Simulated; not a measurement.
# Charge state −1 of Ca_Mg in MgO (Fm-3m), part 2 of 2

Aim: the structure, spin and electronic states of Ca_Mg in MgO (Fm-3m) with charge −1. The model is a cell of 54 host atoms with 1 Mg taken out and 1 Ca put in.

Plane-wave PAW DFT, r2SCAN; relaxation and single points of a defect supercell at fixed charge in a uniform background.

So far: Set-up; Geometry, r2SCAN.

## 2. Geometry, r2SCAN (continued)

Level of this step: plane-wave PAW DFT, r2SCAN; relaxation of all atoms of a defect supercell at fixed charge in a uniform background; PAW set soft_1.

Step by step:

```csv
step,energy less that of the first step (eV),largest force component (eV/Å)
1,0.0000,2.5954
2,-1.2053,0.6439
3,-1.5651,0.0370
4,-1.5655,0.0037
```

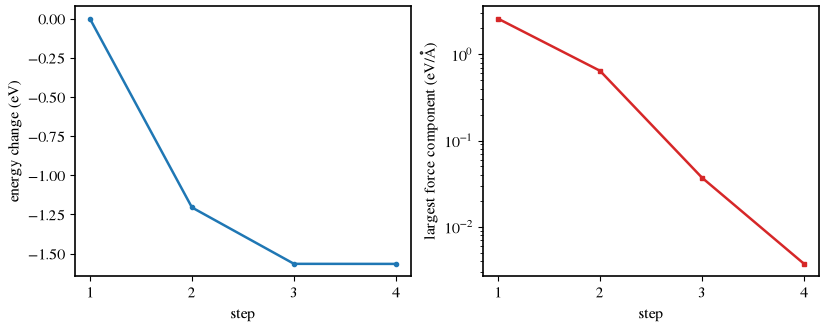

Energy and largest force along the relaxation.

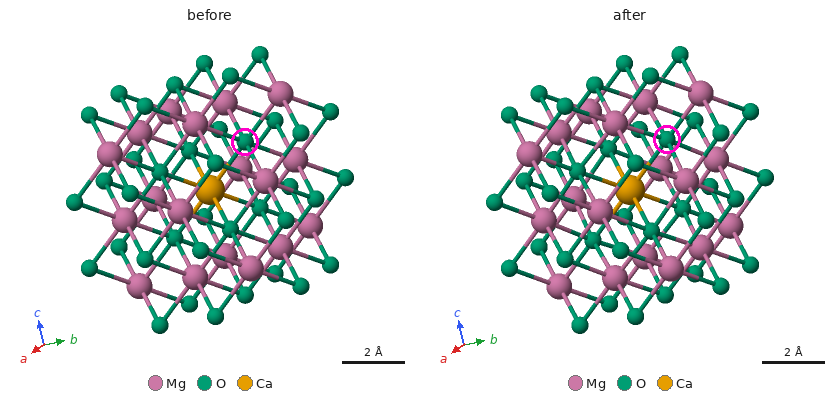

Before and after: the atoms that start within 5 Å of the centre. O34, which moves most, is ringed if it is among them.

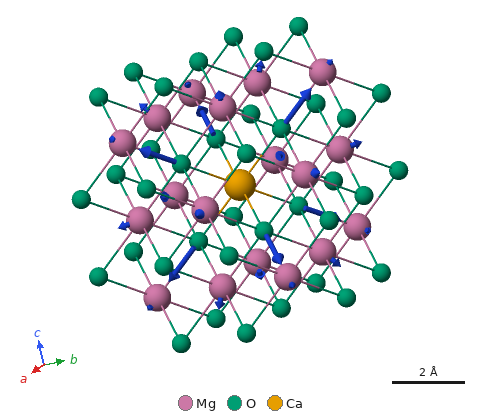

Displacements in the relaxation from the typed sites near the centre, exaggerated, the mean shift taken out; the longest in the cell stands for 0.10 Å.

The atoms that moved most (Å, from the sites as typed, ahead of the random displacement, the mean shift of all atoms taken out):

```csv
atom,dx,dy,dz,length
O34,0.104,-0.001,-0.001,0.104
O28,0.001,0.001,-0.104,0.104
O50,-0.001,-0.001,0.104,0.104
O32,0.001,-0.104,0.001,0.104
O46,-0.001,0.104,-0.001,0.104
O44,-0.104,0.001,0.001,0.104
Mg21,0.020,-0.020,0.000,0.028
Mg35,0.020,0.000,-0.020,0.028
```

The largest force component ends at 0.0037 eV/Å, within the tolerance of 0.02 eV/Å. The energy fell by 1.57 eV, counted from the randomly displaced start.

Neighbours of Ca51 at the end:

```csv
atom,distance (Å)
O32,2.208
O46,2.208
O50,2.208
O34,2.208
O44,2.208
O28,2.208
Mg53,3.003
Mg33,3.003
Mg39,3.003
Mg49,3.003
Mg35,3.003
Mg9,3.003
Mg47,3.003
Mg37,3.003
Mg15,3.003
Mg13,3.003
```

## 3. Single point on the relaxed structure

Defect states can disperse in a cell of this size, so the energy is taken again at a 2×2×2 shifted mesh, on the relaxed structure. This run also reports how far each state near the gap is spread, and the spin density at the nuclei.

The sampling is now a 2×2×2 shifted mesh.

File qm1_M1.point/input.yaml:

```yaml
crystal:
  checkpoint: "../qm1_M1.relax.run"
  host: checkpoint
total_charge: -1
basis:
  ecutwfc: 500
  xc_grid: 2
hamiltonian:
  xc: r2scan
  pseudopotentials: { kind: paw, paw: { folder: soft_1 } }
kpoints:
  mp_grid: { grid: [2, 2, 2], shift: [0.5, 0.5, 0.5] }
magnetization:
  spin_polarized: true
  initial_magnetization: 1
  spin_locking: { lock_magnetization: hard }
scf:
  occupations: { method: fermi_dirac, width: 0.01 }
  max_iter: 100
output:
  forces: true
  eigenvalues: true
  charged_corrections:
    epsilon: 3.24
    static_epsilon: 10.37
    defect_position: [0.666667, 0.666667, 0.333333]
  eigenstates: { localisation: true }
  populations: true
  efg: {}
  band_densities: [{ bands: [v1, v1] }, { bands: [c1, c1] }]
  write_density: true
  write_potential: true
  volumetric_format: npy
checkpoint:
  read: "../qm1_M1.relax.run"
  write: "../qm1_M1.point.run"
  compress: false
  write_wavefunctions: false
  write_every: 100000
```

Started as:

```console
dft run input.yaml --threads 4 --pin off --max-ram 7536MiB --backend cpu --events-out ev --progress --plain --runs-dir out
```

Numbers of over 12 decimals in the logs are rounded to 6 here.

The program printed:

```text
[...]
Warning: at least one further symmetry operation maps every atom of the structure, as the run holds it, onto an atom to within 4.02e-5 (fractional), and is not used: no operation is sought that the atoms, as the run holds them, miss by more than 2.00e-5, [...]
[...]
crystal.checkpoint: the structure is that of <dir>, a `relax` run, at its step 4: its result, under r2scan at a charge of -1 e; 54 atoms read, 0 with a starting moment; crystal.structure_sha256 for this input is
[...]
Crystal: 54 atoms, lattice volume = 502.776 Å³
Basis set: ecut = 500 eV, 12675 PW (Γ), exchange–correlation on 144×144×144 points (8 copies of the dense FFT grid, shifted against one another)
Bands: 271, of which v1, the nominal top of the filled ones, is band 217 counted from 1 (216 counted from 0)
Symmetry: 1 space group operations
[...]
k-points: 4 of 8 (time reversal used)
[...]
Stability of the state it starts from, as read at its close in the collinear treatment: not read, because the mixer in use, unlike msr1, does not test its closes by its own steps (another_mixer); its run was given moments
Starting moments: Σ|m| = 1 μB on 54 of 54 sites; this step starts from the density that it was given
[...]
SCF iter   8: F=-67334.599583 eV  HF=-67334.599583 eV  |F-HF|=6.18e-9  |Δ(HF+E_count)|=   3.04e-7  Δρ=1.25e-6 (↑1.23e-6 ↓1.25e-6)  dr2=1.74e-8  dr2_τ=5.10e-10  dr2_m=3.20e-10  M=1.000 μB ∫|m|=1.014 μB  ethr=2.31e-11  ⟨swp⟩=11.5  Hψ=12897  notcnv=0
SCF 1 converged in 8 iterations: F = -67334.599583 eV  dr2 = 1.74e-8
[...]
this state was not tested for a lower state beside it, because the mixer in use, unlike msr1, does not test its closes by its own steps (another_mixer; see scf.mixing.algorithm and scf.lower_state_search)
SCF converged after 8 iterations
Magnetization: 1.0000 μB (217.0000 up, 216.0000 down)
Absolute magnetization: 1.0145 μB (∫|ρ↑−ρ↓|, with the PAW one-centre terms)
[...]
Per-site moments (μB) at R_I (Å): [(0.00389818, 0.830544), (0.011410, 0.859942), (0.00597339, 0.866981), [... 51 left out ...]
Free energy (F): -67334.599583 eV
[...]
Internal energy: -67334.599583 eV  (E = F + TS)
E sigma→0 (E₀):  -67334.599583 eV
Fermi energy:    14.505721 (↑ 15.252588, ↓ 10.973834) eV
[...]
--- Forces (eV/Å), atoms counted from 1 ---
  atom   1  Mg    -0.00246517    -0.00223010    -0.00260820
  atom   2  O     -0.00332253    -0.00320241    -0.00142370
  [... 25 atoms left out ...]
  atom  28  O     -0.01192084    -0.01123759    -0.00991299
  [... 3 atoms left out ...]
  atom  32  O     -0.01152177    -0.01048265    -0.01078208
  [... 1 atom left out ...]
  atom  34  O      0.00940352     0.01054511     0.01176207
  atom  35  Mg     0.00030169     0.00014996    -0.00115509
  [... 8 atoms left out ...]
  atom  44  O     -0.01026278    -0.01109406    -0.01072622
  [... 1 atom left out ...]
  atom  46  O      0.01072719     0.01058771     0.01154902
  atom  47  Mg     0.00026076     0.00161676    -0.00050333
  [... 2 atoms left out ...]
  atom  50  O      0.01102338     0.01106811     0.00975863
  atom  51  Ca     0.00057009    -0.00002806    -0.00075054
  [... 1 atom left out ...]
  atom  53  Mg    -0.00445284    -0.00538991     0.00194572
  [... 1 atom left out ...]
  max |Σ_I F_I| component: 1.25e-2 eV/Å
--- PAW observables at the nuclei: V_zz in 10²¹ V/m², potentials from the cell's mean, atoms counted from 1 ---
  [... 54 lines on atoms farther from the defect left out ...]
  atom  28  O  V_zz =    -2.582812   η = 0.0245   by run symmetry: allowed
            electrostatic potential = -624.729862 V   contact ρ = 2154.164072 e/Å³   contact ρ_s (e/Å³): all electrons +0.763495, valence +0.741195
  [... 6 lines on atoms farther from the defect left out ...]
  atom  32  O  V_zz =    -2.583226   η = 0.0245   by run symmetry: allowed
[...]
atom  34  O  V_zz =    -2.583920   η = 0.0244   by run symmetry: allowed
[...]
atom  35  Mg V_zz =    +0.218145   η = 0.9894   by run symmetry: allowed
[...]
atom  44  O  V_zz =    -2.582597   η = 0.0242   by run symmetry: allowed
[...]
atom  46  O  V_zz =    -2.583257   η = 0.0247   by run symmetry: allowed
[...]
atom  47  Mg V_zz =    +0.217609   η = 0.9962   by run symmetry: allowed
[...]
atom  50  O  V_zz =    -2.583254   η = 0.0243   by run symmetry: allowed
[...]
atom  51  Ca V_zz =    +0.081787   η = 0.0144   by run symmetry: allowed
[...]
atom  53  Mg V_zz =    +0.246651   η = 0.7988   by run symmetry: allowed
[...]
--- Charged-cell corrections in eV (Makov–Payne, q = -1.000 e, ε = 3.240 of the electrons, 10.370 with the ions) ---
[...]
E_corr1          = +0.807157  (monopole, q²α_M/2εL)
  F Makov-Payne    = n/a  (the rows are of the electrons' constant alone; dft place-levels tells what screens the charge)
[...]
--- Band table (eV; the first three rows and the last of 8) ---
[...]
[... further k-points left out ...]
--- Löwdin populations: 54 sites ---
  site symbol       q [e]    m [muB]
     0     Mg      8.4543     0.0189
     1      O      7.4393     0.0148
  [... 25 atoms left out ...]
    27      O      7.4293     0.0137
  [... 3 atoms left out ...]
    31      O      7.4292     0.0137
  [... 1 atom left out ...]
    33      O      7.4292     0.0137
    34     Mg      8.4591     0.0213
  [... 8 atoms left out ...]
    43      O      7.4293     0.0137
  [... 1 atom left out ...]
    45      O      7.4293     0.0137
    46     Mg      8.4591     0.0213
  [... 2 atoms left out ...]
    49      O      7.4293     0.0137
    50     Ca      8.3436     0.0266
  [... 1 atom left out ...]
    52     Mg      8.4592     0.0212
  [... 1 atom left out ...]
  spilling = 0.009141 (of n_electrons = 433.000000)
--- Band densities, each state counted as filled ---
  window                                       electrons  max residual (eV)  cut levels
  bands: [v1, v1]                    1.000000 + 1.000000             1.9e-4           0
  bands: [c1, c1]                    1.000000 + 1.000000             2.5e-4           0
```

Run time: 2.5 min. Hardware: 4 threads of Arm Neoverse V1, shared host; peak memory 3.9 GiB.

Under r2SCAN at a 2×2×2 shifted mesh the largest force component on this structure is 0.01 eV/Å.

States next to the filling edge at the first k-point, on the run's own zero (eigenstates.tsv). The participation number counts the atoms that a state is spread over, of 54; bands count from 0.

```csv
spin,band,energy (eV),occupation,participation,largest share on,share
down,210,7.371,1.00,21.2,O32,0.09
down,211,7.471,1.00,28.5,O32,0.05
down,212,7.529,1.00,30.6,O26,0.04
down,213,7.529,1.00,30.6,O26,0.04
down,214,7.856,1.00,29.0,O34,0.05
down,215,7.856,1.00,29.0,O32,0.05
down,216,14.085,0.00,53.5,O26,0.02
down,217,15.910,0.00,6.6,Ca51,0.37
down,218,15.984,0.00,3.5,Ca51,0.53
down,219,15.984,0.00,3.5,Ca51,0.53
down,220,16.040,0.00,29.8,Ca51,0.13
up,211,7.444,1.00,28.3,O32,0.05
up,212,7.498,1.00,30.6,O26,0.04
up,213,7.498,1.00,30.6,O26,0.04
up,214,7.826,1.00,28.9,O34,0.05
up,215,7.826,1.00,28.9,O32,0.05
up,216,13.998,1.00,53.5,O26,0.02
up,217,15.856,0.00,9.4,Ca51,0.31
up,218,15.945,0.00,3.5,Ca51,0.52
up,219,15.945,0.00,3.5,Ca51,0.52
up,220,15.967,0.00,19.4,Ca51,0.19
up,221,16.571,0.00,49.3,O6,0.05
```

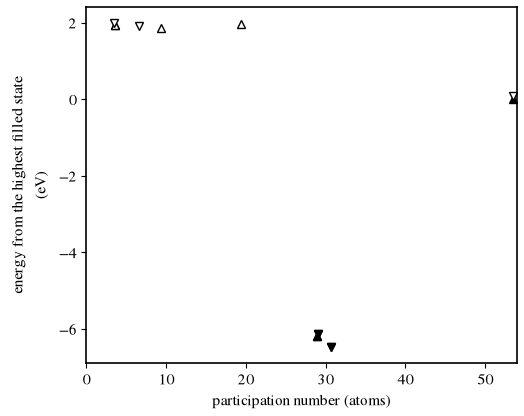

States next to the filling edge at the first k-point: energy against spread. Filled marks are occupied, open marks empty; triangles up and down are the spins.

Valence electrons by atom (Löwdin), nearest atoms first, with the excess over far atoms of the same element, which can also hold differences between inequivalent host sites (the log counts sites from 0):

```csv
atom,distance from the centre (Å),electrons,excess
Ca51,0.00,8.344,-
O34,2.21,7.429,-0.010
O28,2.21,7.429,-0.010
O46,2.21,7.429,-0.010
O32,2.21,7.429,-0.010
O50,2.21,7.429,-0.010
O44,2.21,7.429,-0.010
Mg35,3.00,8.459,0.001
```

The atoms' spheres hold 0.45 of the 1 μB, none over 0.02 μB.

Contact couplings A = (2/3) μ0 ge μB gN μN ρs / (2S h), for each element's most abundant magnetic isotope:

```csv
atom,isotope,distance from the centre (Å),contact spin density (e/Å³),A (MHz)
O52,17O,3.64,0.987,-88.7
O26,17O,3.64,0.987,-88.7
O20,17O,3.64,0.983,-88.3
O8,17O,3.64,0.983,-88.3
O40,17O,3.64,0.983,-88.3
O54,17O,3.64,0.983,-88.3
O16,17O,3.64,0.983,-88.3
O30,17O,3.64,0.983,-88.3
O6,17O,6.31,0.961,-86.3
O12,17O,4.70,0.880,-79.0
```

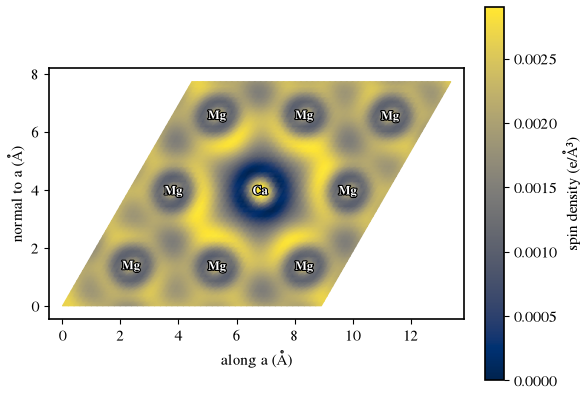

Spin density in the ac plane at fractional y = 0.667, through the centre, with atoms of Mg and Ca within 0.45 Å of it.

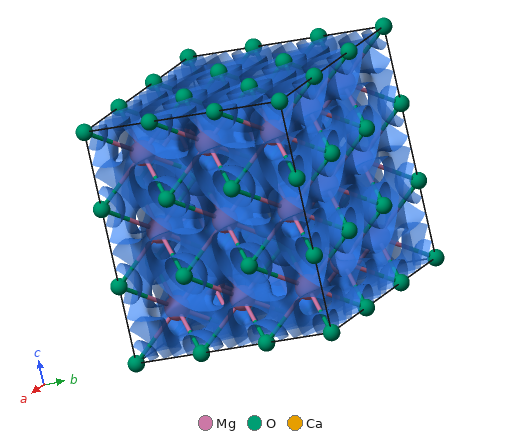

Surface of spin density = 0.002 e/Å³, which holds about 70 % of the integral of its size. Bonds to atoms that aren't drawn are left out.

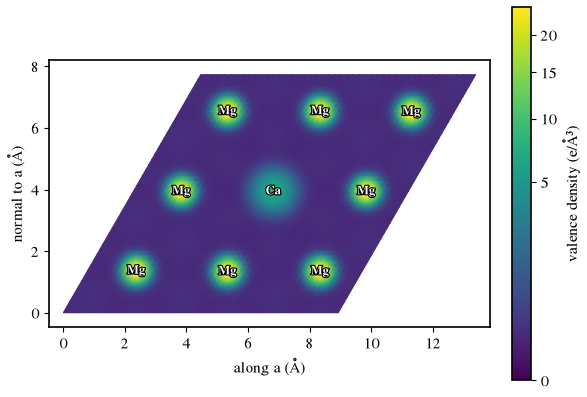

Valence density in the ac plane at fractional y = 0.667, through the centre, with atoms of Mg and Ca within 0.45 Å of it. It is the smooth field of the valence electrons, not physical close to the nuclei. The colour scale is stretched toward low values.

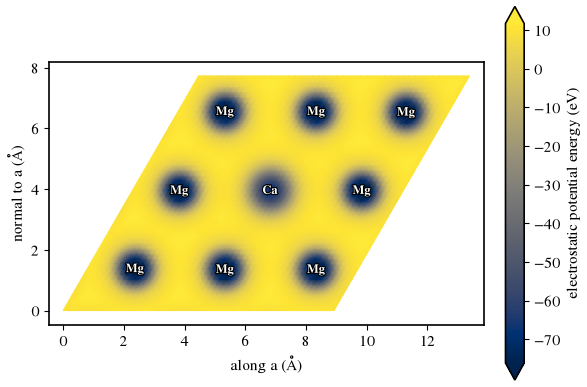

Electrostatic potential energy in the ac plane at fractional y = 0.667, through the centre, with atoms of Mg and Ca within 0.45 Å of it. With pseudopotentials it is smooth inside the atoms' cores, unlike the true potential.

From the caveats of place-levels on the r2SCAN run of this state at a 2×2×2 shifted mesh, each cut to its opening words:

- charge −1 (1 μB): it parts from the run at its places by a charge that spreads by about 3.5 Å along one vector (1.3 Å or more is wide), by its potential at epsilon 3.24, taken [...]
- charge −1 (1 μB): a band-filling correction moves a carrier to the host's band edge, which changes its energy by -1.289 eV
- charge −1 (1 μB): its alignment with the host at atomic sites is doubtful: the cell is too small to show whether the defect's potential has decayed: take a larger one
- charge −1 (1 μB): its moments are held at its close (magnetization.spin_locking), by a field of 0.421 eV a Bohr magneton, and its energy and levels are of the state that this [...]
- charge −1 (1 μB): flagged: stability check not made

## 4. Results

```yaml
charge: −1
total_moment: 1.00 μB, locked in the input
energy_gained_in_the_first_finished_relaxation_of_this_state_as_set_up: 1.57 eV, from the randomly displaced start
largest_displacement_from_the_ideal_sites: 0.10 Å
neighbours_of_ca51: O 2.21, O 2.21, O 2.21, O 2.21, O 2.21, O 2.21 Å
move_of_ca51_off_its_site: 0.00 Å
states_at_the_filling_edge: highest filled above lowest empty
```

**Reading.** At charge −1 the cell relaxes by 1.57 eV from its start (a figure that depends in part on that start) in its first finished relaxation; after the last one (r2SCAN) atoms stand up to 0.10 Å from the ideal sites. place-levels (r2SCAN) holds charge −1 at 1 μB, and puts (0/−1) at 5.72 eV (with band filling) above the valence top, with a gap of 5.68 eV. The energy fell by 1.565 eV from the randomly displaced start; against the sites as typed, O34 ends farthest off, by 0.10 Å, once the mean shift is taken out. Against a neutral run at the same places, place-levels reads the difference in charge as wide (3.52 Å where it is widest against the cell, wide from 1.26 Å); the carrier so read can be that of either run. Under r2SCAN at a 2×2×2 shifted mesh, the highest filled level lies above the lowest empty one, over k-points or spin channels, under a smearing of 0.01 eV. Under r2SCAN at a 2×2×2 shifted mesh, the place-levels run that reads this state adds a band-filling term of -1.29 eV, which it does where it finds carriers beyond a band edge of the host. Under r2SCAN the spin or a carrier reads as spread out; as far as it is, those hyperfine couplings shrink as the cell grows and aren't those of a centre alone. Limits: the images are only 8.9 Å apart; r2SCAN makes the gap too small and tends to spread out bound carriers.

[Logs are printed without paths, hosts, clocks, repeated set-up lines and the standing remarks that a program may print on its own settings, such as how far it seeks lower states.]

[Hosts, paths, dates, database ids (printed as entryN), source tags and the programs' standing remarks are cut or masked in the printed files.]

[A defect's name tells the site on which it was built; relaxed atoms can leave that site.]

[For some hosts the program warned that the k-mesh of the response run may be too coarse for force constants and the static dielectric constant; such warnings are not shown here.]
